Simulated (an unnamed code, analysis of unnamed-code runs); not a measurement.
# Charge state 0 of Bi_Al in AlN (P6_3mc), part 2 of 2

Wanted: the geometry of Bi_Al at charge 0 in AlN (P6_3mc), and the states that it brings. We take a cell of 72 host atoms with 1 Al taken out and 1 Bi put in.

unnamed code; plane-wave PAW DFT, PBE; relaxation and single points of a defect supercell.

So far: Set-up; Geometry, PBE.

### Step 3. Levels and charges at this geometry

Level of this step: plane-wave PAW DFT, PBE; single point of a neutral defect supercell on the structure relaxed with PBE; PAW set soft_1 (unnamed code).

Defect states can disperse in a cell of this size, so the energy is taken again at a 2×2×2 shifted mesh, on the relaxed structure. This run also reports how far each state near the gap is spread.

The sampling is now a 2×2×2 shifted mesh.

q0.point/input.yaml reads:

```yaml
crystal:
  checkpoint: "../q0.relax_smeared.run"
  host: checkpoint
basis:
  ecutwfc: 420
  xc_grid: 2
hamiltonian:
  xc: pbe
  pseudopotentials: { kind: paw, paw: { folder: soft_1 } }
kpoints:
  mp_grid: { grid: [2, 2, 2], shift: [0.5, 0.5, 0.5] }
scf:
  occupations: { method: fermi_dirac, width: 0.01 }
  max_iter: 80
output:
  forces: true
  eigenvalues: true
  charged_corrections:
    epsilon: [4.49, 4.49, 4.72]
    static_epsilon: [8.15, 8.15, 9.65]
    defect_position: [0.444444, 0.555556, 0.499618]
  eigenstates: { localisation: true }
  populations: true
  band_densities: [{ bands: [v1, v1] }, { bands: [c1, c1] }]
  write_density: true
  write_potential: true
  volumetric_format: npy
checkpoint:
  read: "../q0.relax_smeared.run"
  write: "../q0.point.run"
  compress: false
  write_wavefunctions: false
  write_every: 100000
```

Launch:

```
dft run input.yaml --threads 4 --pin off --max-ram 7536MiB --backend cpu --events-out ev --progress --plain --runs-dir out
```

Numbers of over 12 decimals in the logs are rounded to 6 here.

The log of the run:

```text
[...]
Warning: the atoms were moved onto the symmetric positions of the space group found under crystal.symmetry.tolerance 1.0e-5 (fractional; [...]
Warning: crystal.symmetry: narrowed to the stabiliser of the k-point mesh — unitary ops 6 → 2; [...]
Warning: checkpoint.read: the run can stay near the saved state's solution: 11 site(s) moved relative to the saved geometry (max |Δs| = 3.767e-6 fractional); [...]
crystal.checkpoint: the structure is that of <dir>, a `relax` run, at its step 8: its result, under pbe at a charge of 0 e; 72 atoms read, 0 with a starting moment; crystal.structure_sha256 for this input is
[...]
Crystal: 72 atoms, lattice volume = 766.132 Å³
Basis set: ecut = 420 eV, 14913 PW (Γ), exchange–correlation on 128×128×144 points (8 copies of the dense FFT grid, shifted against one another)
Bands: 222, of which v1, the nominal top of the filled ones, is band 150 counted from 1 (149 counted from 0)
Symmetry: 2 space group operations
k-points: 3 of 8 (time reversal used)
[...]
iter 1 solved again at ethr=3.95e-5 eV; its pass at ethr=3.10e-3 eV (dr2=1.19e-1 eV) is discarded
[...]
SCF iter   6: F=-45127.914476 eV  HF=-45127.914476 eV  |F-HF|=7.36e-9  |Δ(HF+E_count)|=   2.44e-7  Δρ=3.46e-6  dr2=8.55e-8  ethr=3.33e-11  ⟨swp⟩=12.0  Hψ=4631  notcnv=0
SCF 1 converged in 6 iterations: F = -45127.914476 eV  dr2 = 8.55e-8
[...]
SCF converged after 6 iterations
Free energy (F): -45127.914476 eV
[...]
Internal energy: -45127.914476 eV  (E = F + TS)
E sigma→0 (E₀):  -45127.914476 eV
Fermi energy:    10.232420 eV
[...]
--- Forces (eV/Å), atoms counted from 1 ---
  atom   1  Al     0.00040204     0.01578461     0.07583425
  atom   2  Al     0.04785373    -0.01257335     0.09979377
  [... 7 atoms left out ...]
  atom  10  Al     0.01354927     0.05065834     0.10124200
  atom  11  N     -0.04188380    -0.02657570    -0.13152163
  [... 22 atoms left out ...]
  atom  34  Bi    -0.00261446     0.00150946     0.04154729
  atom  35  N      0.04545518    -0.02624356    -0.13172654
  atom  36  N     -0.00126854     0.00073239    -0.03759519
  [... 3 atoms left out ...]
  atom  40  N     -0.00009414     0.00005435    -0.11119310
  [... 1 atom left out ...]
  atom  42  Al    -0.03709677    -0.03706318     0.10124200
  atom  43  N      0.00207333     0.04956028    -0.13152163
  [... 22 atoms left out ...]
  atom  66  Al     0.03481570    -0.03515587     0.09979377
  [... 6 atoms left out ...]
  max |Σ_I F_I| component: 2.57e-4 eV/Å
--- Band table (eV) ---
[...]
[... further k-points left out ...]
--- Löwdin populations: 72 sites ---
  site symbol       q [e]
     0     Al      1.9218
     1     Al      1.9431
  [... 7 atoms left out ...]
     9     Al      1.9431
    10      N      5.9791
  [... 22 atoms left out ...]
    33     Bi     13.7069
    34      N      5.9789
    35      N      6.0071
  [... 3 atoms left out ...]
    39      N      6.0236
  [... 1 atom left out ...]
    41     Al      1.9431
    42      N      5.9791
  [... 22 atoms left out ...]
    65     Al      1.9431
  [... 6 atoms left out ...]
  spilling = 0.007595 (of n_electrons = 300.000000)
--- Band densities, each state counted as filled ---
  window                                       electrons  max residual (eV)  cut levels
  bands: [v1, v1]                               2.000000             1.4e-9           0
  bands: [c1, c1]                               2.000000             1.7e-4           0
```

Run time: 31 s. Hardware: 4 threads of Arm Neoverse V2, shared host; peak memory 2.5 GiB.

Under PBE at a 2×2×2 shifted mesh the largest force component on this structure is 0.13 eV/Å, so it isn't at rest in these settings.

From eigenstates.tsv, first k-point; energies on the run's zero. The participation number counts the atoms that a state is spread over, of 72; bands count from 0.

| spin | band | energy (eV) | occupation | participation | largest share on | share |
| --- | --- | --- | --- | --- | --- | --- |
| both | 144 | 6.885 | 2.00 | 18.0 | N36 | 0.17 |
| both | 145 | 6.961 | 2.00 | 38.5 | N12 | 0.06 |
| both | 146 | 7.004 | 2.00 | 33.3 | N40 | 0.07 |
| both | 147 | 7.024 | 2.00 | 38.7 | N4 | 0.05 |
| both | 148 | 7.175 | 2.00 | 33.1 | N15 | 0.07 |
| both | 149 | 9.017 | 2.00 | 7.6 | N40 | 0.25 |
| both | 150 | 11.471 | 0.00 | 11.1 | Bi34 | 0.24 |
| both | 151 | 11.612 | 0.00 | 9.9 | Bi34 | 0.26 |
| both | 152 | 12.223 | 0.00 | 11.3 | Bi34 | 0.25 |
| both | 153 | 12.619 | 0.00 | 63.9 | N3 | 0.03 |
| both | 154 | 12.669 | 0.00 | 59.6 | Bi34 | 0.04 |

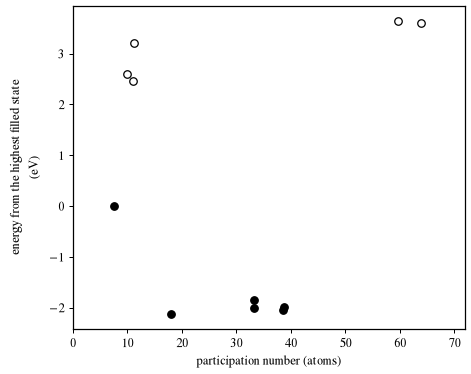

States next to the filling edge at the first k-point: energy against spread. Filled marks are occupied, open marks empty.

Under PBE at the first k-point of a 2×2×2 shifted mesh, the highest filled state is spread over 8 of 72 atoms, and the lowest empty one, 2.45 eV above it, is spread over 11 of 72 atoms.

Löwdin populations of the atoms near the centre, and their excess over far atoms of the same element, which can also hold differences between inequivalent host sites (the log counts sites from 0):

```csv
atom,distance from the centre (Å),electrons,excess
Bi34,0.11,13.707,-
N43,2.17,5.979,-0.040
N11,2.17,5.979,-0.040
N35,2.18,5.979,-0.041
N40,2.58,6.024,0.004
N36,3.15,6.007,-0.012
Al42,3.16,1.943,0.021
Al10,3.16,1.943,0.021
```

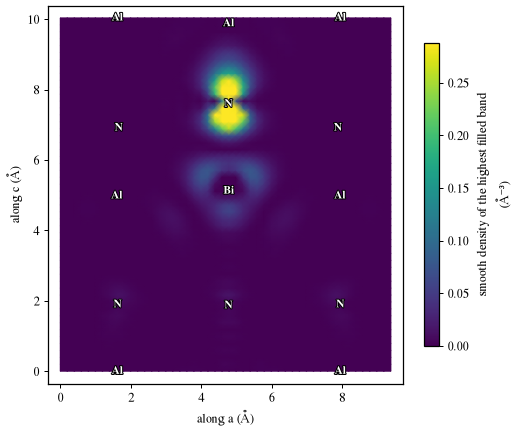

Smooth density of the highest filled band in the ac plane at fractional y = 0.556, through the centre, with atoms of Al and N and Bi within 0.45 Å of it.

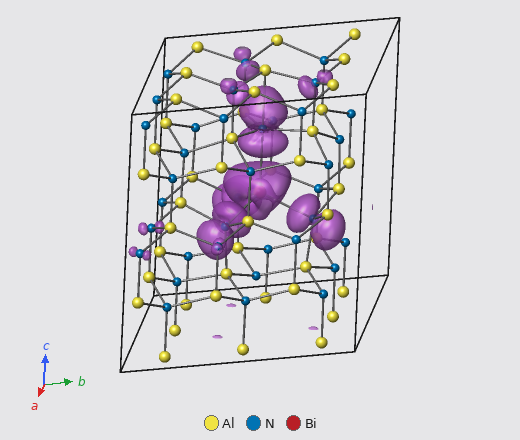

Surface of smooth density of the highest filled band = 0.02 Å⁻³, which holds about 70 % of the integral of its size.

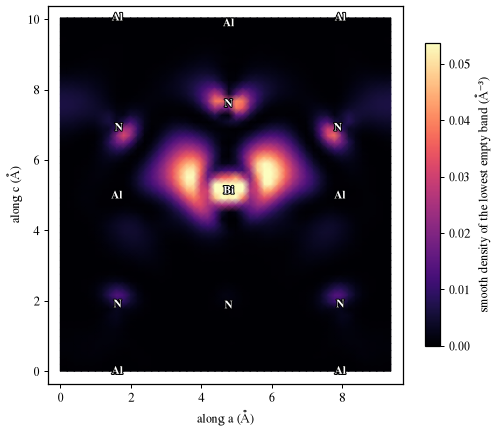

Smooth density of the lowest empty band in the ac plane at fractional y = 0.556, through the centre, with atoms of Al and N and Bi within 0.45 Å of it.

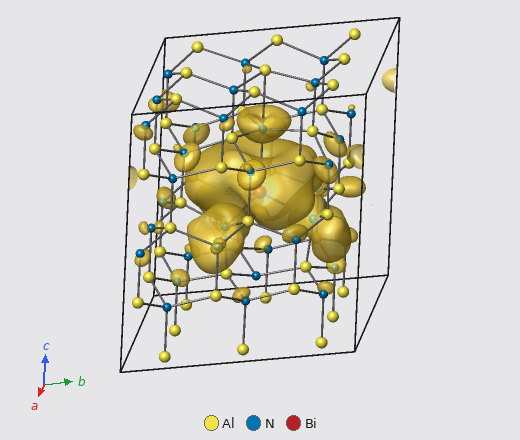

Surface of smooth density of the lowest empty band = 0.0067 Å⁻³, which holds about 70 % of the integral of its size.

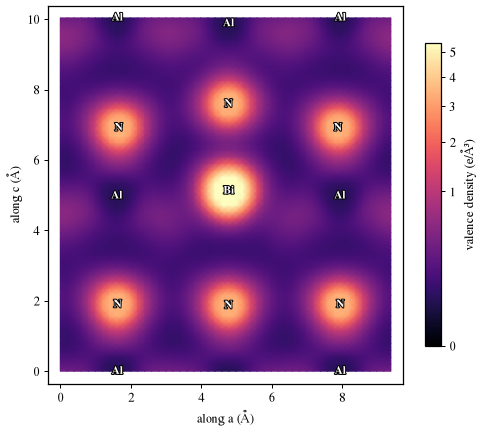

Valence density in the ac plane at fractional y = 0.556, through the centre, with atoms of Al and N and Bi within 0.45 Å of it. It is the smooth field of the valence electrons, not physical close to the nuclei. The colour scale is stretched toward low values.

From the caveats of place-levels on the PBE run of this state at a 2×2×2 shifted mesh, each cut to its opening words:

- charge 0: its displacements don't fall off away from the defect: farther atoms stand 0.034 Å off the host's places

### Step 4. Outcome

| Property | Result |
| --- | --- |
| charge | 0 |
| total moment | none, the run has no spin polarisation |
| energy gained in the first finished relaxation of this state as set up | 7.68 eV, from the randomly displaced start |
| largest displacement from the ideal sites | 0.66 Å |
| neighbours of Bi34 | N 2.21, N 2.21, N 2.21, N 2.47, Al 3.15, Al 3.15, Al 3.15, Al 3.17, Al 3.17, Al 3.17, Al 3.17, Al 3.17, Al 3.17 Å |
| move of Bi34 off its site | 0.11 Å |
| highest filled state at the first k-point | spread over 8 of 72 atoms |
| lowest empty state at the first k-point | 2.45 eV above it, spread over 11 of 72 atoms |

In words: At charge 0 the cell relaxes by 7.68 eV from its start (a figure that depends in part on that start) in its first finished relaxation; after the last one (PBE) atoms stand up to 0.66 Å from the ideal sites; at the first k-point the highest filled state is spread over 8 of 72 atoms and the lowest empty one lies 2.45 eV above it. place-levels (PBE) holds charge 0 at 0 μB, and puts (+1/0) at 1.68 eV above the valence top, with a gap of 4.02 eV. The energy fell by 7.676 eV from the randomly displaced start; against the sites as typed, N40 ends farthest off, by 0.66 Å, once the mean shift is taken out. Keep in mind: PBE makes the gap too small and tends to spread out bound carriers; spin–orbit coupling, which can matter with heavy atoms, is left out; force components of up to 0.13 eV/Å remain in a run at the final settings.

[Logs are printed without paths, hosts, clocks, repeated set-up lines and the standing remarks that a program may print on its own settings, such as how far it seeks lower states.]

[Hosts, paths, dates, database ids (printed as entryN), source tags and the programs' standing remarks are cut or masked in the printed files.]

[A defect's name tells the site on which it was built; relaxed atoms can leave that site.]

[For some hosts the program warned that the k-mesh of the response run may be too coarse for force constants and the static dielectric constant; such warnings are not shown here.]
